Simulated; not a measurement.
## F_C (−1) in a 108-atom cell of SiC (P6_3mc)

Aim: the structure, spin and electronic states of F_C in SiC (P6_3mc) with charge −1. The model is a cell of 108 host atoms with 1 C taken out and 1 F put in.

Main program and level: unnamed code; plane-wave PAW DFT, r2SCAN; relaxation and single points of a defect supercell at fixed charge in a uniform background.

## Step 1: Set-up

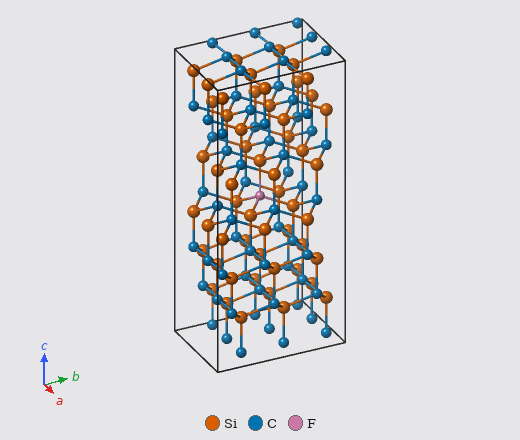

The cell as given, slightly off an axis (silicon orange, carbon blue, fluorine pink). Bonds to atoms that aren't drawn are left out. Some periodic images of atoms are drawn too.

The cell holds 108 atoms: 54 Si, 53 C and 1 F. Cell: a = 9.236 Å, b = 9.236 Å, c = 15.108 Å, α = 90.0°, β = 90.0°, γ = 120.0°. It derives from SiC (space group P6_3mc). Nearest the centre at fractional (0.556, 0.444, 0.542): F59 at 0.00 Å, Si89 at 1.89 Å, Si53 at 1.89 Å, Si101 at 1.89 Å, Si51 at 1.89 Å, C23 at 3.08 Å, C47 at 3.08 Å, C11 at 3.08 Å. The cell carries charge −1.

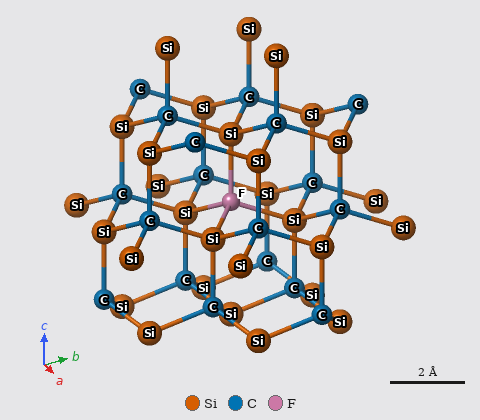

The atoms within 5 Å of the centre.

Screening for the image-charge correction: ε∞ = (7.09, 7.09, 7.35), ε0 = (10.43, 10.43, 10.95), computed on the host (DFPT, PBEsol, on the r2SCAN cell), and a cell off the functional's own equilibrium shifts the ionic part.

The cell's shortest repeat is 9.2 Å.

The run is spin-polarised, with the moment locked to 2 μB.

## Step 2: Relaxation, r2SCAN

Each atom starts 0.05 Å or so off its site in a random direction: a symmetric start keeps its symmetry, and would miss off-centre moves and Jahn–Teller distortions. Forces are taken at one point at (¼, ¼, ¼). The cell holds 1 electron more than the neutral one, with a uniform background that keeps it neutral on the whole. The moment is locked at 2 μB to get this spin state; other moments, where tried, are runs of their own.

File qm1_M2.relax/input.yaml:

```yaml
crystal:
  lattice:
    - [9.23599493, 0.0, 0.0]
    - [-4.61799746, 7.99860624, 0.0]
    - [0.0, 0.0, 15.1078644]
  atoms:
    - { symbol: Si, position: [0.11111111, 0.22222222, 0.8329854] }
    - { symbol: Si, position: [0.22222222, 0.11111111, 0.3329854] }
    - { symbol: Si, position: [0.22222222, 0.11111111, 0.66650102] }
[... 1 atom line left out ...]
    - { symbol: Si, position: [0.0, 0.0, 0.49972248] }
[... 3 atom lines left out ...]
    - { symbol: C, position: [0.11111111, 0.22222222, 0.70799668] }
[... 1 atom line left out ...]
    - { symbol: C, position: [0.22222222, 0.11111111, 0.54152848] }
[... 2 atom lines left out ...]
    - { symbol: Si, position: [0.22222222, 0.44444444, 0.3329854] }
    - { symbol: Si, position: [0.22222222, 0.44444444, 0.66650102] }
[... 1 atom line left out ...]
    - { symbol: Si, position: [0.0, 0.33333333, 0.49972248] }
[... 5 atom lines left out ...]
    - { symbol: C, position: [0.22222222, 0.44444444, 0.54152848] }
[... 5 atom lines left out ...]
    - { symbol: Si, position: [0.0, 0.66666667, 0.49972248] }
[... 2 atom lines left out ...]
    - { symbol: C, position: [0.0, 0.66666667, 0.37436694] }
[... 4 atom lines left out ...]
    - { symbol: Si, position: [0.44444444, 0.22222222, 0.8329854] }
    - { symbol: Si, position: [0.55555556, 0.11111111, 0.3329854] }
    - { symbol: Si, position: [0.55555556, 0.11111111, 0.66650102] }
[... 1 atom line left out ...]
    - { symbol: Si, position: [0.33333333, 0.0, 0.49972248] }
[... 2 atom lines left out ...]
    - { symbol: C, position: [0.33333333, 0.0, 0.37436694] }
    - { symbol: C, position: [0.44444444, 0.22222222, 0.70799668] }
[... 1 atom line left out ...]
    - { symbol: C, position: [0.55555556, 0.11111111, 0.54152848] }
[... 1 atom line left out ...]
    - { symbol: Si, position: [0.44444444, 0.55555556, 0.8329854] }
    - { symbol: Si, position: [0.55555556, 0.44444444, 0.3329854] }
    - { symbol: Si, position: [0.55555556, 0.44444444, 0.66650102] }
[... 1 atom line left out ...]
    - { symbol: Si, position: [0.33333333, 0.33333333, 0.49972248] }
[... 2 atom lines left out ...]
    - { symbol: C, position: [0.33333333, 0.33333333, 0.37436694] }
    - { symbol: C, position: [0.44444444, 0.55555556, 0.70799668] }
[... 1 atom line left out ...]
    - { symbol: F, position: [0.55555556, 0.44444444, 0.54152848] }
[... 2 atom lines left out ...]
    - { symbol: Si, position: [0.55555556, 0.77777778, 0.3329854] }
    - { symbol: Si, position: [0.55555556, 0.77777778, 0.66650102] }
[... 1 atom line left out ...]
    - { symbol: Si, position: [0.33333333, 0.66666667, 0.49972248] }
[... 2 atom lines left out ...]
    - { symbol: C, position: [0.33333333, 0.66666667, 0.37436694] }
[... 2 atom lines left out ...]
    - { symbol: C, position: [0.55555556, 0.77777778, 0.54152848] }
[... 5 atom lines left out ...]
    - { symbol: Si, position: [0.66666667, 0.0, 0.49972248] }
[... 3 atom lines left out ...]
    - { symbol: C, position: [0.77777778, 0.22222222, 0.70799668] }
[... 3 atom lines left out ...]
    - { symbol: Si, position: [0.77777778, 0.55555556, 0.8329854] }
    - { symbol: Si, position: [0.88888889, 0.44444444, 0.3329854] }
    - { symbol: Si, position: [0.88888889, 0.44444444, 0.66650102] }
[... 1 atom line left out ...]
    - { symbol: Si, position: [0.66666667, 0.33333333, 0.49972248] }
[... 2 atom lines left out ...]
    - { symbol: C, position: [0.66666667, 0.33333333, 0.37436694] }
    - { symbol: C, position: [0.77777778, 0.55555556, 0.70799668] }
[... 1 atom line left out ...]
    - { symbol: C, position: [0.88888889, 0.44444444, 0.54152848] }
[... 2 atom lines left out ...]
    - { symbol: Si, position: [0.88888889, 0.77777778, 0.3329854] }
    - { symbol: Si, position: [0.88888889, 0.77777778, 0.66650102] }
[... 1 atom line left out ...]
    - { symbol: Si, position: [0.66666667, 0.66666667, 0.49972248] }
[... 2 atom lines left out ...]
    - { symbol: C, position: [0.66666667, 0.66666667, 0.37436694] }
    - { symbol: C, position: [0.77777778, 0.88888889, 0.70799668] }
[... 1 atom line left out ...]
    - { symbol: C, position: [0.88888889, 0.77777778, 0.54152848] }
    - { symbol: C, position: [0.77777778, 0.88888889, 0.04152848] }
  host:
    repeats: [3, 3, 1]
    atoms:
      - { symbol: Si, position: [0.33333333, 0.66666667, 0.8329854] }
      - { symbol: Si, position: [0.66666667, 0.33333333, 0.3329854] }
      # ... 10 more atoms of the perfect host
total_charge: -1
basis:
  ecutwfc: 500
  xc_grid: 2
hamiltonian:
  xc: r2scan
  pseudopotentials: { kind: paw, paw: { folder: soft_1 } }
kpoints:
  mp_grid: { grid: [1, 1, 1], shift: [0.25, 0.25, 0.25] }
magnetization:
  spin_polarized: true
  initial_magnetization: 2
  spin_locking: { lock_magnetization: hard }
scf:
  occupations: { method: fixed }
  max_iter: 100
output:
  forces: true
  charged_corrections:
    epsilon: [7.09, 7.09, 7.35]
    static_epsilon: [10.43, 10.43, 10.95]
    defect_position: [0.555556, 0.444444, 0.541528]
relax:
  f_tol: 0.02
  max_steps: 80
  random_displacement: { amplitude: 0.05, seed: 4379 }
checkpoint:
  write: "../qm1_M2.relax.run"
  compress: false
  write_wavefunctions: true
  write_every: 100000
```

Started as:

```console
$ dft run input.yaml --threads 4 --pin off --max-ram 15073MiB --backend cpu --events-out ev --progress --plain --runs-dir out
```

Numbers of over 12 decimals in the logs are rounded to 6 here.

The program printed:

```text
[... repeated set-up lines and file paths are left out, and long positions are rounded to six places ...]
Warning: This run holds its total moment fixed (magnetization.spin_locking.lock_magnetization: hard) and mixes its density by anderson or broyden (scf.mixing.algorithm, typed or taken by auto). [...]
Engine: dft, aarch64-unknown-linux-gnu
Pseudopotentials: kind: paw
Pseudopotential: Si, paw, valence charge 4, recommended cutoff 500 eV (meta_gga), soft_1/Si.paw
Pseudopotential: C, paw, valence charge 4, recommended cutoff 500 eV (meta_gga), soft_1/C.paw
Pseudopotential: F, paw, valence charge 7, recommended cutoff 500 eV (meta_gga), soft_1/F.paw
Functional definition: r2SCAN
  parameter k0 = 0.174
  parameter k1 = 0.065
  parameter a1 = 4.9479
  exchange = r2scan_x(k0 = k0, k1 = k1, a1 = a1)
  correlation = r2scan_c
Crystal: 108 atoms, lattice volume = 1116.095 Å³
Basis set: ecut = 500 eV, 28399 PW (Γ), exchange–correlation on 144×144×240 points (8 copies of the dense FFT grid, shifted against one another)
Bands: 327, of which v1, the nominal top of the filled ones, is band 218 counted from 1 (217 counted from 0)
Symmetry: 1 space group operations
k-points: 1
Non-local potential: Si, projectors of the file, l = 0: 2, l = 1: 2, l = 2: 1
Non-local potential: C, projectors of the file, l = 0: 2, l = 1: 2, l = 2: 1
Non-local potential: F, projectors of the file, l = 0: 2, l = 1: 2, l = 2: 1
PAW form: soft (Blöchl's): semilocal exchange-correlation on the pseudo side does not see the compensation charge
PAW frozen core: Si, regenerated for the run's functional (the file was generated under x = pbe(κ = 0.804, μ = 0.219515), c = pbe(β = 0.066725))
PAW frozen core: C, regenerated for the run's functional (the file was generated under x = pbe(κ = 0.804, μ = 0.219515), c = pbe(β = 0.066725))
PAW frozen core: F, regenerated for the run's functional (the file was generated under x = pbe(κ = 0.804, μ = 0.219515), c = pbe(β = 0.066725))
PAW one-centre angular grid: Si, 302 points (default); XC on 160 Gauss nodes
PAW one-centre angular grid: C, 302 points (default); XC on 219 of its mesh's 2255 points in the sphere
PAW one-centre angular grid: F, 302 points (default); XC on 160 Gauss nodes
Initial density: superposition of atomic densities (chi_scale 0.1, normalization cell, long waves 22 % of neutral atoms scaled as one to the charged cell's electrons (reshape's long-wave potential 1.22 eV rms, cloud 1.68 Å wide))
Starting moments: Σ|m| = 2 μB on 108 of 108 sites
Initial wavefunctions: pseudopotential atomic-orbital guess
Functional: x = r2scan, c = r2scan; τ floored in thin density (d = 2e-4 eV/Å³)
SCF iter   1: F=—  HF=-48781.306263 eV  |F-HF|=—  |Δ(HF+E_count)|=         —  Δρ=8.67e-2 (↑8.47e-2 ↓8.67e-2)  dr2=5.35e2  dr2_τ=8.26e0  dr2_m=4.18e-2  M=2.000 μB ∫|m|=2.001 μB  β_m=1.20  ethr=3.10e-3  ⟨swp⟩=5.0  Hψ=2251  notcnv=0  defer=212
preconditioner: auto → Resta (q_TF=auto, 2.333 Å⁻¹)  ε∞=3.9  [insulator: Δε(μ)=0.056 eV  Ē_g=13.704 eV  n_scr=244 (ndim 8)  ℏωp=23.2 eV  f_vac=0.000  ε∞_Penn≈3.9]
spin=Collinear: Resta preconditioning applied to the charge; magnetization (m = ρ↑ − ρ↓) channel mixes plain (no charge-response kernel on spin).
SCF iter   2: F=—  HF=-48691.325169 eV  |F-HF|=—  |Δ(HF+E_count)|=    9.00e1  Δρ=4.27e-2 (↑4.25e-2 ↓4.27e-2)  dr2=1.10e2  dr2_τ=6.98e-1  dr2_m=5.13e-2  M=2.000 μB ∫|m|=2.071 μB  β_m=1.20  ethr=3.10e-3  ⟨swp⟩=6.0  Hψ=2238  notcnv=0  defer=211  κ⁻¹=1.0e0(r=1)
SCF iter   3: F=—  HF=-48671.384269 eV  |F-HF|=—  |Δ(HF+E_count)|=    1.99e1  Δρ=2.28e-2 (↑2.28e-2 ↓2.26e-2)  dr2=2.52e1  dr2_τ=1.18e-1  dr2_m=2.11e-2  M=2.000 μB ∫|m|=2.162 μB  β_m=1.20  ethr=3.10e-3  ⟨swp⟩=5.5  Hψ=1143  notcnv=0  defer=213  κ⁻¹=7.8e-2(r=2)
SCF iter   4: F=—  HF=-48669.530840 eV  |F-HF|=—  |Δ(HF+E_count)|=    1.85e0  Δρ=1.12e-2 (↑1.12e-2 ↓1.12e-2)  dr2=3.81e0  dr2_τ=2.00e-2  dr2_m=7.39e-3  M=2.000 μB ∫|m|=2.186 μB  β_m=1.20  ethr=3.10e-3  ⟨swp⟩=4.5  Hψ=1122  notcnv=0  defer=214  κ⁻¹=5.5e-3(r=3)
SCF iter   5: F=—  HF=-48669.904327 eV  |F-HF|=—  |Δ(HF+E_count)|=   3.73e-1  Δρ=6.06e-3 (↑6.06e-3 ↓6.01e-3)  dr2=1.17e0  dr2_τ=5.65e-3  dr2_m=4.39e-3  M=2.000 μB ∫|m|=2.167 μB  β_m=1.20  ethr=8.74e-4  ⟨swp⟩=3.5  Hψ=1006  notcnv=0  defer=214  κ⁻¹=1.5e-3(r=4)
SCF iter   6: F=—  HF=-48670.016211 eV  |F-HF|=—  |Δ(HF+E_count)|=   1.12e-1  Δρ=2.74e-3 (↑2.73e-3 ↓2.74e-3)  dr2=2.16e-1  dr2_τ=1.77e-3  dr2_m=2.15e-3  M=2.000 μB ∫|m|=2.191 μB  β_m=1.20  ethr=2.69e-4  ⟨swp⟩=4.0  Hψ=792  notcnv=0  defer=214  κ⁻¹=8.3e-4(r=5)
SCF iter   7: F=—  HF=-48670.070304 eV  |F-HF|=—  |Δ(HF+E_count)|=   5.41e-2  Δρ=8.15e-4 (↑8.15e-4 ↓7.78e-4)  dr2=5.68e-2  dr2_τ=1.70e-4  dr2_m=5.36e-4  M=2.000 μB ∫|m|=2.171 μB  β_m=1.20  ethr=4.96e-5  ⟨swp⟩=4.5  Hψ=893  notcnv=0  defer=214  κ⁻¹=5.4e-5(r=6)
SCF iter   8: F=—  HF=-48670.072296 eV  |F-HF|=—  |Δ(HF+E_count)|=   1.99e-3  Δρ=5.48e-4 (↑5.48e-4 ↓5.09e-4)  dr2=1.83e-2  dr2_τ=8.43e-5  dr2_m=2.70e-4  M=2.000 μB ∫|m|=2.159 μB  β_m=1.20  ethr=1.30e-5  ⟨swp⟩=6.0  Hψ=687  notcnv=0  defer=214  κ⁻¹=2.8e-5(r=7)
[...]
relax step  15: F+E_penalty+E_count = -48676.62805841 eV  Δ(F+E_penalty+E_count) = -2.338e-4 eV  max|allowed force component| = 1.125e-2 eV/Å  Δτ_max = 0.0107 Å  (9 SCF iters, accepted)
NSCF: frozen V_eff on 1 k-points
the band table was solved once a step of the walk had ended and its energy, with any forces and stress, was formed, with the checks that follow a solve (3381 applications of the Hamiltonian). They found nothing against the state; [...]
iter 1 solved again at ethr=3.70e-12 eV; its pass at ethr=3.10e-3 eV (dr2=1.61e-8 eV) is discarded
SCF iter   1: F=—  HF=-48676.628058 eV  |F-HF|=—  |Δ(HF+E_count)|=         —  Δρ=8.12e-7 (↑8.12e-7 ↓8.07e-7)  dr2=1.61e-8  dr2_τ=2.73e-10  dr2_m=8.27e-11  M=2.000 μB ∫|m|=2.167 μB  β_m=1.20  ethr=3.70e-12  ⟨swp⟩=1.0  Hψ=1822  notcnv=0
SCF iter   2: F=-48676.628058 eV  HF=-48676.628058 eV  |F-HF|=3.38e-9  |Δ(HF+E_count)|=   3.04e-9  Δρ=5.96e-7 (↑5.89e-7 ↓5.96e-7)  dr2=7.86e-9  dr2_τ=1.50e-10  dr2_m=6.72e-12  M=2.000 μB ∫|m|=2.167 μB  ethr=3.69e-12  ⟨swp⟩=2.5  Hψ=1099  notcnv=0
SCF 16 converged in 2 iterations: F = -48676.628058 eV  dr2 = 7.86e-9
NSCF: frozen V_eff on 1 k-points
the band table was solved once a step of the walk had ended and its energy, with any forces and stress, was formed, with the checks that follow a solve (2105 applications of the Hamiltonian). They found nothing against the state; [...]
SCF converged after 2 iterations
Stability not checked: this state was not tested for a lower state beside it, because the mixer in use, unlike msr1, does not test its closes by its own steps (another_mixer; see scf.mixing.algorithm and scf.lower_state_search)
Magnetization: 2.0000 μB (219.0000 up, 217.0000 down)
Absolute magnetization: 2.1717 μB (∫|ρ↑−ρ↓|, with the PAW one-centre terms)
Spin contamination: 0.0090 ħ² per cell (⟨S²⟩ above its minimum at these occupations)
Per-site moments (μB) at R_I (Å): [(0.00133364, 0.775521), (0.00276564, 0.774590), (0.00208681, 0.775626), [... 105 left out ...]
Free energy (F): -48676.628058 eV
Harris-Foulkes:  -48676.628058 eV  (|F-HF|=3.38e-9)
Internal energy: -48676.628058 eV  (E = F + TS)
E sigma→0 (E₀):  -48676.628058 eV
Fermi energy:    12.094531 (↑ 12.127863, ↓ 9.711395) eV
--- Per-component energies (eV) ---
  E_band       = 1335.873728
  E_kinetic    = 7344.887239
  E_local      = -5763.249508  (includes V_loc(G=0)·N_el)
  E_nonlocal   = 2448.321577
  E_hartree    = 2002.799937
  E_xc         = -5518.664474
  E_vxc        = -6426.503999  (∫ρ·V_xc dr)
  E_paw        = -33581.808016  (= ΣΔE_a)
  E_vpaw       = -575.116606  (= ΣTr[D̂ρ^β])
  E_aug_tail   = 0.001097  (compensation charges beyond the density's cutoff)
  E_vtau       = 301.934204  (kinetic-family band-sum trace: ∫τ·v_τ [+ j·A + Jᵃ·Aᵃ] dr)
  E_ewald      = -15603.444116
  E_core_change = -5.471795  (= ΣΔE_core)
  E_smearing   = -0.000000  (= −TS)
  E_closure    = -0.000000  (closes the sum)
  E_deformation_potential = -18.052468  (in the stress; not in F)
  Σ components = -48676.628058   (vs F -48676.628058, Δ=0.00e0)
--- Forces (eV/Å), atoms counted from 1 ---
  atom   1  Si    -0.00086190    -0.00135753    -0.00116017
  atom   2  Si     0.00324091     0.00047423     0.00187859
  [... 8 atoms left out ...]
  atom  11  C      0.00291764     0.00284801     0.00328672
  [... 11 atoms left out ...]
  atom  23  C      0.00106184    -0.00004746     0.00074066
  [... 23 atoms left out ...]
  atom  47  C     -0.00360057    -0.00455547     0.00207078
  [... 3 atoms left out ...]
  atom  51  Si     0.00579553    -0.00528616     0.00018304
  [... 1 atom left out ...]
  atom  53  Si    -0.00138435     0.00153126    -0.00461040
  [... 5 atoms left out ...]
  atom  59  F     -0.00461398    -0.00295124     0.00379048
  [... 11 atoms left out ...]
  atom  71  C      0.00382653    -0.00786871     0.00299893
  [... 17 atoms left out ...]
  atom  89  Si     0.00126142    -0.00208227    -0.00275341
  [... 11 atoms left out ...]
  atom 101  Si    -0.00618820     0.01071375    -0.01170932
  [... 5 atoms left out ...]
  atom 107  C      0.00307166     0.00130327     0.00325816
  [... 1 atom left out ...]
  max |Σ_I F_I| component: 4.94e-2 eV/Å
--- Charged-cell corrections in eV (Makov–Payne, q = -1.000 e, ε = [10.430, 10.430, 10.950]) ---
  F (periodic)     = -48676.628058  (uncorrected; the corrections below are reported, never added to it)
  E_corr1          = +0.166523  (monopole, q²α_M/2ε̄L, of the cell on which ε is isotropic)
  F Makov-Payne    = -48676.461536  (F + E_corr1; no measured alignment; for a localised charge, not one spread in a band: unchecked)
  no potential alignment in this run, which stands beside a crystal: run the host's input off dft write-host-input, and read the two finished runs by dft place-levels (neither reads a slab, a wire or a sheet, whose cell leaves a vacuum)
--- Band table (eV) ---
  k-point 0 ↑: bands = ["-18.4312", "-6.4549", "-6.1927", "-6.0442", [... 319 left out ...] "18.1116", "18.1405", "18.1678", "18.2093"]
  k-point 0 ↓: bands = ["-18.3652", "-6.4268", "-6.1643", "-6.0129", [... 319 left out ...] "18.1496", "18.1696", "18.1969", "18.2462"]
--- Relaxed structure (15 steps of the walk, 12 accepted, 0 SCFs on fresh bases) ---
  F+E_penalty+E_count = -48676.62805841 eV   max|allowed force component| = 1.125e-2 eV/Å
  atoms:
    - { symbol: Si, position: [0.107563, 0.218784, 0.833662] }
    - { symbol: Si, position: [0.227239, 0.116578, 0.336019] }
    [... 8 atoms left out ...]
    - { symbol: C, position: [0.219194, 0.107873, 0.543726] }
    [... 11 atoms left out ...]
    - { symbol: C, position: [0.221796, 0.448802, 0.544853] }
    [... 23 atoms left out ...]
    - { symbol: C, position: [0.556770, 0.116866, 0.541936] }
    [... 3 atoms left out ...]
    - { symbol: Si, position: [0.526835, 0.435124, 0.662989] }
    [... 1 atom left out ...]
    - { symbol: Si, position: [0.334676, 0.337047, 0.516168] }
    [... 5 atoms left out ...]
    - { symbol: F, position: [0.644529, 0.465335, 0.509444] }
    [... 11 atoms left out ...]
    - { symbol: C, position: [0.553525, 0.784959, 0.543612] }
    [... 17 atoms left out ...]
    - { symbol: Si, position: [0.694442, 0.320130, 0.490023] }
    [... 11 atoms left out ...]
    - { symbol: Si, position: [0.678673, 0.697084, 0.497559] }
    [... 5 atoms left out ...]
    - { symbol: C, position: [0.892040, 0.780850, 0.541693] }
    [... 1 atom left out ...]
```

The job ended after 22 min (4 threads of Arm Neoverse V1, shared host; peak memory 5.3 GiB).

The steps of the relaxation:

| step | energy less that of the first step (eV) | largest force component (eV/Å) |
| --- | --- | --- |
| 1 | 0.0000 | 4.6393 |
| 2 | -3.9667 | 2.3591 |
| 3 | -5.5430 | 0.8879 |
| 4 | -5.7623 | 1.1630 |
| 5 | -6.0376 | 0.6609 |
| 6 | -6.1779 | 1.2305 |
| 7 | -6.4599 | 0.7716 |
| 8 | -6.5168 | 0.3053 |
| 9 | -6.4825 | 0.7915 |
| 10 | -6.5465 | 0.1267 |
| 11 | -6.5214 | 0.2923 |
| 12 | -6.5523 | 0.0500 |
| 13 | -6.5486 | 0.0848 |
| 14 | -6.5536 | 0.0226 |
| 15 | -6.5539 | 0.0113 |

Relaxation steps 9, 11, 13 were tried and not accepted.

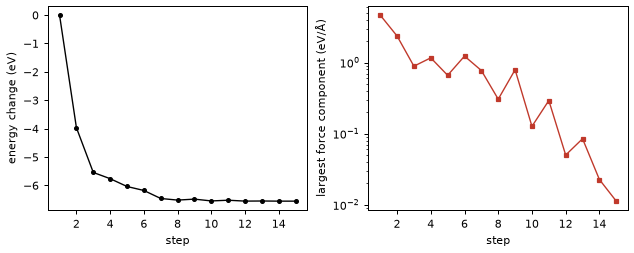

Energy and largest force along the relaxation.

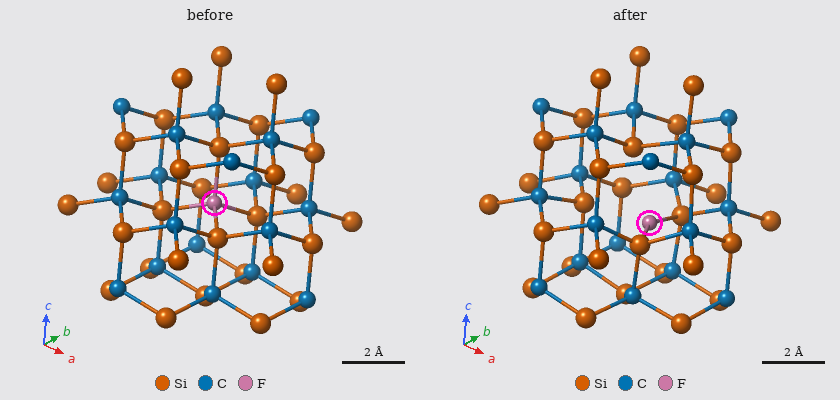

Before and after: the atoms that start within 5 Å of the centre. F59, which moves most, is ringed if it is among them.

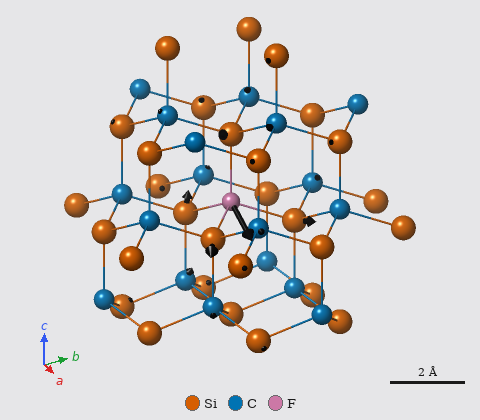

Displacements in the relaxation from the typed sites near the centre, exaggerated, the mean shift taken out; the longest in the cell stands for 0.89 Å.

The atoms that moved most (Å, from the sites as typed, ahead of the random displacement, the mean shift of all atoms taken out):

| atom | dx | dy | dz | length |
| --- | --- | --- | --- | --- |
| F59 | 0.722 | 0.169 | -0.490 | 0.889 |
| Si89 | 0.315 | -0.103 | -0.152 | 0.364 |
| Si101 | -0.032 | 0.246 | -0.038 | 0.250 |
| Si53 | -0.008 | 0.032 | 0.243 | 0.246 |
| Si51 | -0.225 | -0.072 | -0.058 | 0.243 |
| C56 | 0.058 | 0.046 | 0.131 | 0.151 |
| C93 | -0.104 | -0.065 | -0.079 | 0.145 |
| C92 | 0.073 | -0.015 | -0.075 | 0.106 |

The largest force component ends at 0.0113 eV/Å, within the tolerance of 0.02 eV/Å. The energy fell by 6.55 eV, counted from the randomly displaced start.

Neighbours of F59 at the end:

| atom | distance (Å) |
| --- | --- |
| Si89 | 1.648 |
| Si101 | 2.010 |
| Si53 | 2.493 |
| C95 | 2.505 |
| Si51 | 2.517 |
| C92 | 2.530 |
| C107 | 2.701 |
| C104 | 2.719 |
| Si50 | 2.724 |

[end of part 1 of 2]

[Logs are printed without paths, hosts, clocks, repeated set-up lines and the standing remarks that a program may print on its own settings, such as how far it seeks lower states.]

[Hosts, paths, dates, database ids (printed as entryN), source tags and the programs' standing remarks are cut or masked in the printed files.]

[A defect's name tells the site on which it was built; relaxed atoms can leave that site.]

[For some hosts the program warned that the k-mesh of the response run may be too coarse for force constants and the static dielectric constant; such warnings are not shown here.]
